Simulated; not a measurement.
**H_F in CsHgF3 (Pm-3m), charge 0**

Aim: the structure, spin and electronic states of H_F in CsHgF3 (Pm-3m) with charge 0. The model is a cell of 40 host atoms with 1 F taken out and 1 H put in.

Calculated with an electronic-structure code; plane-wave PAW DFT, PBEsol; relaxation and single points of a defect supercell.

**1. The structure**

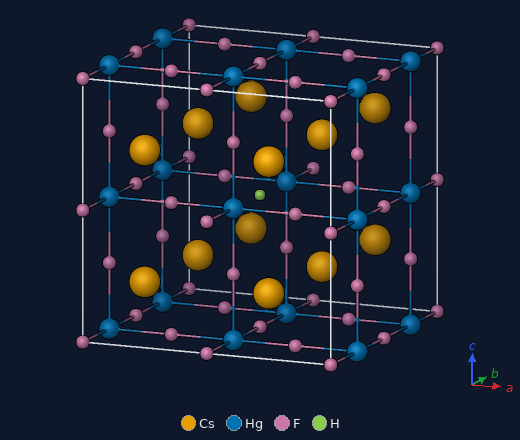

The cell as given, slightly off an axis (caesium orange, mercury blue, fluorine pink, hydrogen green). Some periodic images of atoms are drawn too.

The cell holds 40 atoms: 8 Cs, 8 Hg, 23 F and 1 H. Its edges and angles: a = 9.143 Å, b = 9.143 Å, c = 9.143 Å, α = 90.0°, β = 90.0°, γ = 90.0°. It derives from CsHgF3 (space group Pm-3m). Nearest the centre at fractional (0.250, 0.500, 0.250): H15 at 0.00 Å, Hg2 at 2.29 Å, Hg12 at 2.29 Å, F13 at 3.23 Å, F9 at 3.23 Å, F3 at 3.23 Å, F4 at 3.23 Å, F14 at 3.23 Å.

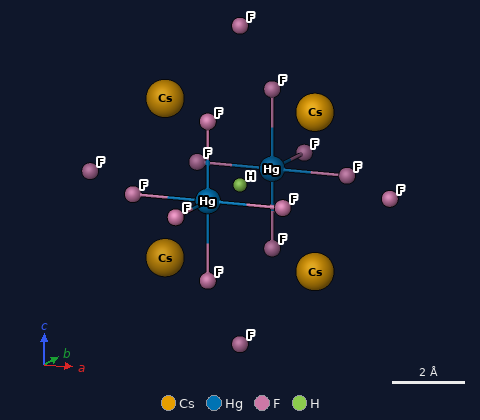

The atoms within 5 Å of the centre.

Coordinates:

```xyz
40
Lattice="9.1429 0.0000 0.0000 0.0000 9.1429 0.0000 0.0000 0.0000 9.1429" Properties=species:S:1:pos:R:3 pbc="T T T"
Cs    0.0000    0.0000    0.0000
Hg    2.2857    2.2857    2.2857
F     0.0000    2.2857    2.2857
F     2.2857    2.2857    0.0000
F     2.2857    0.0000    2.2857
Cs    0.0000    0.0000    4.5715
Hg    2.2857    2.2857    6.8572
F     0.0000    2.2857    6.8572
F     2.2857    2.2857    4.5715
F     2.2857    0.0000    6.8572
Cs    0.0000    4.5715    0.0000
Hg    2.2857    6.8572    2.2857
F     0.0000    6.8572    2.2857
F     2.2857    6.8572    0.0000
H     2.2857    4.5715    2.2857
Cs    0.0000    4.5715    4.5715
Hg    2.2857    6.8572    6.8572
F     0.0000    6.8572    6.8572
F     2.2857    6.8572    4.5715
F     2.2857    4.5715    6.8572
Cs    4.5715    0.0000    0.0000
Hg    6.8572    2.2857    2.2857
F     4.5715    2.2857    2.2857
F     6.8572    2.2857    0.0000
F     6.8572    0.0000    2.2857
Cs    4.5715    0.0000    4.5715
Hg    6.8572    2.2857    6.8572
F     4.5715    2.2857    6.8572
F     6.8572    2.2857    4.5715
F     6.8572    0.0000    6.8572
Cs    4.5715    4.5715    0.0000
Hg    6.8572    6.8572    2.2857
F     4.5715    6.8572    2.2857
F     6.8572    6.8572    0.0000
F     6.8572    4.5715    2.2857
Cs    4.5715    4.5715    4.5715
Hg    6.8572    6.8572    6.8572
F     4.5715    6.8572    6.8572
F     6.8572    6.8572    4.5715
F     6.8572    4.5715    6.8572
```

The host's dielectric constants go in as inputs: 3.33 for the electrons alone, 15.26 with the ions, computed on the host (DFPT, PBEsol).

The cell's shortest repeat is 9.1 Å.

**2. Relaxation, PBEsol**

Each atom starts 0.05 Å or so off its site in a random direction: a symmetric start keeps its symmetry, and would miss off-centre moves and Jahn–Teller distortions. Forces are taken at the zone centre alone.

Contents of q0.relax/input.yaml:

```yaml
crystal:
  lattice:
    - [4.57145785, 0.0, 0.0]
    - [0.0, 4.57145785, 0.0]
    - [0.0, 0.0, 4.57145785]
  atoms:
    - { symbol: Cs, position: [0.0, 0.0, 0.0] }
    - { symbol: Hg, position: [0.5, 0.5, 0.5] }
    - { symbol: F, position: [0.0, 0.5, 0.5] }
    - { symbol: F, position: [0.5, 0.5, 0.0] }
    - { symbol: F, position: [0.5, 0.0, 0.5] }
  supercell: [2, 2, 2]
  defects: [{ substitution: { at: 14, symbol: H } }]
basis:
  ecutwfc: 420
  xc_grid: 2
hamiltonian:
  xc: pbesol
kpoints:
  mp_grid: { grid: [1, 1, 1] }
scf:
  occupations: { method: fixed }
  max_iter: 60
output:
  forces: true
  charged_corrections: { epsilon: 3.33, static_epsilon: 15.26 }
relax:
  f_tol: 0.02
  max_steps: 80
  random_displacement: { amplitude: 0.05, seed: 6804 }
checkpoint:
  write: "../q0.relax.run"
  compress: false
  write_wavefunctions: true
  write_every: 100000
```

Command:

```sh
dft run input.yaml --threads 4 --pin off --max-ram 6594MiB --backend cpu --events-out ev --progress --plain --runs-dir out
```

Numbers of over 12 decimals in the logs are rounded to 6 here.

What it wrote:

```text
[... repeated set-up lines and file paths are left out, and long positions are rounded to six places ...]
Engine: dft, aarch64-unknown-linux-gnu
Pseudopotentials: kind: paw
Pseudopotential: Cs, paw, valence charge 9, recommended cutoff 420 eV (normal), Cs.paw
Pseudopotential: Hg, paw, valence charge 20, recommended cutoff 420 eV (normal), Hg.paw
Pseudopotential: F, paw, valence charge 7, recommended cutoff 420 eV (normal), F.paw
Pseudopotential: H, paw, valence charge 1, recommended cutoff 420 eV (normal), H.paw
Functional definition: PBEsol
  exchange = pbesol_x
  correlation = pbesol_c
Crystal: 40 atoms, lattice volume = 764.283 Å³
Basis set: ecut = 420 eV, 14939 PW (Γ), exchange–correlation on 128×128×128 points (8 copies of the dense FFT grid, shifted against one another)
Bands: 237, of which v1, the nominal top of the filled ones, is band 197 counted from 1 (196 counted from 0)
Symmetry: 1 space group operations
k-points: 1
Non-local potential: Cs, projectors of the file, l = 0: 3, l = 1: 2, l = 2: 2, l = 3: 2
Non-local potential: Hg, projectors of the file, l = 0: 3, l = 1: 2, l = 2: 2, l = 3: 1
Non-local potential: F, projectors of the file, l = 0: 2, l = 1: 2, l = 2: 1
Non-local potential: H, projectors of the file, l = 0: 2, l = 1: 1
PAW form: soft (Blöchl's): semilocal exchange-correlation on the pseudo side does not see the compensation charge
PAW frozen core: Cs, regenerated for the run's functional, and the local potential with it (the file was generated under x = pbe(κ = 0.804, μ = 0.219515), c = pbe(β = 0.066725))
PAW frozen core: Hg, regenerated for the run's functional, and the local potential with it (the file was generated under x = pbe(κ = 0.804, μ = 0.219515), c = pbe(β = 0.066725))
PAW frozen core: F, regenerated for the run's functional, and the local potential with it (the file was generated under x = pbe(κ = 0.804, μ = 0.219515), c = pbe(β = 0.066725))
PAW one-centre angular grid: Cs, 194 points (default); XC on 64 Gauss nodes
PAW one-centre angular grid: Hg, 590 points (default); XC on 64 Gauss nodes
PAW one-centre angular grid: F, 110 points (default); XC on 64 Gauss nodes
PAW one-centre angular grid: H, 110 points (default); XC on 64 Gauss nodes
Initial density: superposition of atomic densities (neutral atoms: chi_scale 0, normalization atom), corrected by the library's trained network
Initial wavefunctions: pseudopotential atomic-orbital guess
Functional: x = pbesol(κ = 0.804, μ = 0.123457), c = pbesol(β = 0.046)
SCF iter   1: F=—  HF=-172469.378914 eV  |F-HF|=—  |Δ(HF+E_count)|=         —  Δρ=1.63e-2  dr2=2.11e0  ethr=1.77e-3  ⟨swp⟩=5.0  Hψ=705  notcnv=0  defer=37
preconditioner: auto → Resta (q_TF=auto, 2.443 Å⁻¹)  ε∞=4.1  [insulator: Δε(μ)=1.147 eV  Ē_g=13.789 eV  n_scr=178 (ndim 8)  ℏωp=24.4 eV  f_vac=0.064  ε∞_Penn≈4.1]
SCF iter   2: F=—  HF=-172468.919574 eV  |F-HF|=—  |Δ(HF+E_count)|=   4.59e-1  Δρ=3.96e-3  dr2=6.37e-2  ethr=5.36e-4  ⟨swp⟩=2.0  Hψ=338  notcnv=0  defer=38
SCF iter   3: F=—  HF=-172468.908518 eV  |F-HF|=—  |Δ(HF+E_count)|=   1.11e-2  Δρ=1.24e-3  dr2=9.67e-3  ethr=1.62e-5  ⟨swp⟩=2.0  Hψ=370  notcnv=0  defer=38
SCF iter   4: F=—  HF=-172468.909441 eV  |F-HF|=—  |Δ(HF+E_count)|=   9.23e-4  Δρ=6.59e-4  dr2=2.68e-3  ethr=2.45e-6  ⟨swp⟩=2.0  Hψ=276  notcnv=0  defer=38
SCF iter   5: F=—  HF=-172468.909699 eV  |F-HF|=—  |Δ(HF+E_count)|=   2.58e-4  Δρ=2.75e-4  dr2=5.32e-4  ethr=6.80e-7  ⟨swp⟩=2.0  Hψ=364  notcnv=0  defer=38
SCF iter   6: F=—  HF=-172468.909718 eV  |F-HF|=—  |Δ(HF+E_count)|=   1.90e-5  Δρ=7.41e-5  dr2=3.97e-5  ethr=1.35e-7  ⟨swp⟩=2.0  Hψ=362  notcnv=0  defer=38
SCF iter   7: F=-172468.909754 eV  HF=-172468.909751 eV  |F-HF|=2.89e-6  |Δ(HF+E_count)|=   3.30e-5  Δρ=2.73e-5  dr2=4.72e-6  ethr=2.54e-9  ⟨swp⟩=4.0  Hψ=735  notcnv=0
SCF 1 converged in 7 iterations: F = -172468.909754 eV  dr2 = 4.72e-6
  greatest PAW one-centre occupation: 1.000 electrons in one spin orbital (limit 2), on the Hg atom at site 11 (counted from 0), in its partial waves of l = 0
relax step   1: F+E_penalty+E_count = -172468.90975415 eV  Δ(F+E_penalty+E_count) = +0.000e0 eV  max|allowed force component| = 1.330e0 eV/Å  Δτ_max = 0.0000 Å  (7 SCF iters, dr2 threshold 1.00e-5 eV, accepted)
[... the SCF cycles and remarks between the steps are left out from here to the last step ...]
relax step   2: F+E_penalty+E_count = -172469.36741342 eV  Δ(F+E_penalty+E_count) = -4.577e-1 eV  max|allowed force component| = 7.934e-1 eV/Å  Δτ_max = 0.1951 Å  (8 SCF iters, dr2 threshold 1.00e-4 eV, accepted)
relax step   3: F+E_penalty+E_count = -172469.41922979 eV  Δ(F+E_penalty+E_count) = -5.182e-2 eV  max|allowed force component| = 7.976e-1 eV/Å  Δτ_max = 0.0337 Å  (5 SCF iters, dr2 threshold 3.93e-5 eV, accepted)
relax step   4: F+E_penalty+E_count = -172469.63298569 eV  Δ(F+E_penalty+E_count) = -2.138e-1 eV  max|allowed force component| = 6.060e-1 eV/Å  Δτ_max = 0.1945 Å  (7 SCF iters, dr2 threshold 1.00e-4 eV, accepted)
relax step   5: F+E_penalty+E_count = -172469.86958455 eV  Δ(F+E_penalty+E_count) = -2.366e-1 eV  max|allowed force component| = 7.856e-1 eV/Å  Δτ_max = 0.2000 Å  (6 SCF iters, dr2 threshold 1.00e-4 eV, accepted)
relax step   6: F+E_penalty+E_count = -172469.97162599 eV  Δ(F+E_penalty+E_count) = -1.020e-1 eV  max|allowed force component| = 9.296e-1 eV/Å  Δτ_max = 0.1153 Å  (5 SCF iters, dr2 threshold 1.00e-4 eV, accepted)
relax step   7: F+E_penalty+E_count = -172469.99661738 eV  Δ(F+E_penalty+E_count) = -2.499e-2 eV  max|allowed force component| = 7.049e-1 eV/Å  Δτ_max = 0.0346 Å  (5 SCF iters, dr2 threshold 1.00e-4 eV, accepted)
relax step   8: F+E_penalty+E_count = -172470.03552085 eV  Δ(F+E_penalty+E_count) = -3.890e-2 eV  max|allowed force component| = 3.710e-1 eV/Å  Δτ_max = 0.1956 Å  (6 SCF iters, dr2 threshold 1.00e-4 eV, accepted)
relax step   9: F+E_penalty+E_count = -172470.04423127 eV  Δ(F+E_penalty+E_count) = -8.710e-3 eV  max|allowed force component| = 3.696e-2 eV/Å  Δτ_max = 0.0391 Å  (5 SCF iters, dr2 threshold 3.81e-5 eV, accepted)
relax step  10: F+E_penalty+E_count = -172470.04423403 eV  Δ(F+E_penalty+E_count) = -2.755e-6 eV  max|allowed force component| = 3.737e-2 eV/Å  Δτ_max = 0.0000 Å  (5 SCF iters, accepted)
SCF iter   1: F=—  HF=-172470.045067 eV  |F-HF|=—  |Δ(HF+E_count)|=         —  Δρ=7.62e-4  dr2=3.35e-3  ethr=8.37e-6  ⟨swp⟩=5.0  Hψ=516  notcnv=0  defer=38
SCF iter   2: F=—  HF=-172470.043846 eV  |F-HF|=—  |Δ(HF+E_count)|=   1.22e-3  Δρ=3.49e-4  dr2=6.35e-4  ethr=8.51e-7  ⟨swp⟩=2.0  Hψ=444  notcnv=0  defer=37
SCF iter   3: F=—  HF=-172470.043639 eV  |F-HF|=—  |Δ(HF+E_count)|=   2.07e-4  Δρ=1.04e-4  dr2=6.99e-5  ethr=1.61e-7  ⟨swp⟩=2.0  Hψ=387  notcnv=0  defer=35
SCF iter   4: F=—  HF=-172470.044743 eV  |F-HF|=—  |Δ(HF+E_count)|=   1.10e-3  Δρ=3.97e-5  dr2=1.20e-5  ethr=1.77e-8  ⟨swp⟩=2.0  Hψ=369  notcnv=0  defer=33
SCF iter   5: F=—  HF=-172470.044742 eV  |F-HF|=—  |Δ(HF+E_count)|=   1.79e-6  Δρ=1.22e-5  dr2=1.77e-6  ethr=3.05e-9  ⟨swp⟩=2.0  Hψ=354  notcnv=0  defer=33
SCF iter   6: F=—  HF=-172470.044742 eV  |F-HF|=—  |Δ(HF+E_count)|=   9.30e-8  Δρ=9.52e-6  dr2=5.47e-7  ethr=4.49e-10  ⟨swp⟩=2.0  Hψ=393  notcnv=0  defer=33
SCF iter   7: F=-172470.044742 eV  HF=-172470.044742 eV  |F-HF|=1.47e-8  |Δ(HF+E_count)|=   8.96e-9  Δρ=2.58e-6  dr2=3.99e-8  ethr=2.54e-11  ⟨swp⟩=2.0  Hψ=795  notcnv=0
SCF 11 converged in 7 iterations: F = -172470.044742 eV  dr2 = 3.99e-8
relax step  11: F+E_penalty+E_count = -172470.04474160 eV  Δ(F+E_penalty+E_count) = -5.076e-4 eV  max|allowed force component| = 1.482e-2 eV/Å  Δτ_max = 0.0118 Å  (7 SCF iters, accepted)
NSCF: frozen V_eff on 1 k-points
the band table was solved once a step of the walk had ended and its energy, with any forces and stress, was formed, with the checks that follow a solve (993 applications of the Hamiltonian). They found nothing against the state; [...]
SCF converged after 7 iterations
Free energy (F): -172470.044742 eV
Harris-Foulkes:  -172470.044742 eV  (|F-HF|=1.47e-8)
Internal energy: -172470.044742 eV  (E = F + TS)
E sigma→0 (E₀):  -172470.044742 eV
Fermi energy:    5.660199 eV
--- Per-component energies (eV) ---
  E_band       = -4862.506186
  E_kinetic    = 10698.683386
  E_local      = -45907.018310  (includes V_loc(G=0)·N_el)
  E_nonlocal   = 2586.251546
  E_hartree    = 19206.656935
  E_xc         = -4939.547560
  E_vxc        = -5432.119521  (∫ρ·V_xc dr)
  E_paw        = -122722.993765  (= ΣΔE_a)
  E_vpaw       = -5221.676458  (= ΣTr[D̂ρ^β])
  E_aug_tail   = 0.052058  (compensation charges beyond the density's cutoff)
  E_ewald      = -31396.887702
  E_core_change = 4.758671  (= ΣΔE_core)
  E_smearing   = -0.000000  (= −TS)
  E_closure    = -0.000000  (closes the sum)
  Σ components = -172470.044742   (vs F -172470.044742, Δ=0.00e0)
--- Forces (eV/Å), atoms counted from 1 ---
  atom   1  Cs     0.00075032    -0.00098495     0.00115385
  atom   2  Hg     0.00137284    -0.01164961    -0.00024411
  atom   3  F      0.00535477     0.00054893     0.00041722
  atom   4  F      0.00092505     0.00002919     0.00511488
  atom   5  F     -0.00046841     0.00764281     0.00043469
  atom   6  Cs     0.00082139    -0.00181464    -0.00109369
  atom   7  Hg    -0.00208852     0.00310776    -0.00161045
  atom   8  F      0.00130001     0.00210139     0.00043929
  atom   9  F     -0.00009450    -0.00046761    -0.00736886
  atom  10  F      0.00026204     0.00241074     0.00052766
  atom  11  Cs     0.00138830    -0.00275019    -0.00123345
  atom  12  Hg     0.00336329    -0.01481752     0.00245335
  atom  13  F     -0.00258292     0.00600365    -0.00055037
  atom  14  F     -0.00069440     0.00633093    -0.00320509
  atom  15  H      0.00012822     0.00277956     0.00089781
  atom  16  Cs     0.00246455    -0.00121681     0.00135588
  atom  17  Hg     0.00027010    -0.00555444    -0.00182618
  atom  18  F     -0.00040185    -0.00016020     0.00047882
  atom  19  F     -0.00004510     0.00546888     0.00262945
  atom  20  F      0.00014510    -0.00175349     0.00079647
  atom  21  Cs    -0.00055088    -0.00289857     0.00296194
  atom  22  Hg    -0.00113053    -0.00461122    -0.00084208
  atom  23  F     -0.00650213     0.00137475     0.00043965
  atom  24  F     -0.00047499     0.00239687     0.00252158
  atom  25  F      0.00079791     0.00153853    -0.00023441
  atom  26  Cs    -0.00054765    -0.00250470    -0.00246447
  atom  27  Hg     0.00232569    -0.01061504     0.00089037
  atom  28  F     -0.00288799     0.00194594     0.00012786
  atom  29  F      0.00063919     0.00217419    -0.00286596
  atom  30  F      0.00009134     0.00616781     0.00029551
  atom  31  Cs    -0.00102584    -0.00063629    -0.00024393
  atom  32  Hg    -0.00251335     0.00263015     0.00062725
  atom  33  F     -0.00002352     0.00517556    -0.00024112
  atom  34  F      0.00097846    -0.00098476     0.00092880
  atom  35  F      0.00083071     0.00013413     0.00045561
  atom  36  Cs    -0.00217562    -0.00027087     0.00031026
  atom  37  Hg    -0.00070122     0.00743325    -0.00090409
  atom  38  F      0.00009534    -0.00018094     0.00011755
  atom  39  F      0.00044920    -0.00132813    -0.00122715
  atom  40  F      0.00015454    -0.00217520    -0.00021356
  max |Σ_I F_I| component: 1.98e-5 eV/Å
--- Band table (eV) ---
  k-point 0: bands = ["-107.7375", "-107.4734", "-106.8813", "-106.8808", [... 229 left out ...] "14.5031", "14.6204", "14.6208", "14.6878"]
--- Relaxed structure (11 steps of the walk, 11 accepted, 0 SCFs on fresh bases) ---
  F+E_penalty+E_count = -172470.04474160 eV   max|allowed force component| = 1.482e-2 eV/Å
  atoms:
    - { symbol: Cs, position: [0.000794, 0.000312, 0.001671] }
    - { symbol: Hg, position: [0.248805, 0.282203, 0.249729] }
    - { symbol: F, position: [-0.015121, 0.262073, 0.249837] }
    - { symbol: F, position: [0.248547, 0.262131, -0.014224] }
    - { symbol: F, position: [0.248782, 0.055842, 0.249707] }
    - { symbol: Cs, position: [0.000805, 0.000333, 0.497699] }
    - { symbol: Hg, position: [0.248831, 0.251286, 0.749753] }
    - { symbol: F, position: [-0.004519, 0.248472, 0.749429] }
    - { symbol: F, position: [0.249032, 0.262157, 0.513724] }
    - { symbol: F, position: [0.248792, -0.007542, 0.749703] }
    - { symbol: Cs, position: [-0.014273, 0.499688, -0.013276] }
    - { symbol: Hg, position: [0.248824, 0.700441, 0.249672] }
    - { symbol: F, position: [0.007607, 0.732861, 0.249636] }
    - { symbol: F, position: [0.248932, 0.732999, 0.008577] }
    - { symbol: H, position: [0.248827, 0.462999, 0.249661] }
    - { symbol: Cs, position: [-0.014332, 0.499602, 0.512614] }
    - { symbol: Hg, position: [0.248814, 0.749943, 0.749692] }
    - { symbol: F, position: [-0.000636, 0.751442, 0.749721] }
    - { symbol: F, position: [0.248732, 0.733186, 0.490765] }
    - { symbol: F, position: [0.248792, 0.508463, 0.749606] }
    - { symbol: Cs, position: [0.496841, 0.000429, 0.001563] }
    - { symbol: Hg, position: [0.748833, 0.251234, 0.249669] }
    - { symbol: F, position: [0.512775, 0.261887, 0.249443] }
    - { symbol: F, position: [0.749103, 0.248345, -0.003700] }
    - { symbol: F, position: [0.748832, -0.007590, 0.249770] }
    - { symbol: Cs, position: [0.496795, 0.000367, 0.497752] }
    - { symbol: Hg, position: [0.748819, 0.247107, 0.749660] }
    - { symbol: F, position: [0.502177, 0.248489, 0.749934] }
    - { symbol: F, position: [0.748544, 0.248592, 0.503029] }
    - { symbol: F, position: [0.748796, -0.003348, 0.749513] }
    - { symbol: Cs, position: [0.511876, 0.499571, -0.013287] }
    - { symbol: Hg, position: [0.748836, 0.749810, 0.249679] }
    - { symbol: F, position: [0.490055, 0.732982, 0.249777] }
    - { symbol: F, position: [0.748673, 0.751593, 0.000202] }
    - { symbol: F, position: [0.748707, 0.508288, 0.249515] }
    - { symbol: Cs, position: [0.511904, 0.499556, 0.512671] }
    - { symbol: Hg, position: [0.748813, 0.752672, 0.749688] }
    - { symbol: F, position: [0.498259, 0.751421, 0.749624] }
    - { symbol: F, position: [0.748852, 0.751415, 0.499160] }
    - { symbol: F, position: [0.748803, 0.503871, 0.749759] }
```

The job ended after 33 s (4 threads of Arm Neoverse V2, shared host; peak memory 0.92 GiB).

[end of part 1 of 2]

[Logs are printed without paths, hosts, clocks, repeated set-up lines and the standing remarks that a program may print on its own settings, such as how far it seeks lower states.]

[Hosts, paths, dates, database ids (printed as entryN), source tags and the programs' standing remarks are cut or masked in the printed files.]

[A defect's name tells the site on which it was built; relaxed atoms can leave that site.]

[For some hosts the program warned that the k-mesh of the response run may be too coarse for force constants and the static dielectric constant; such warnings are not shown here.]
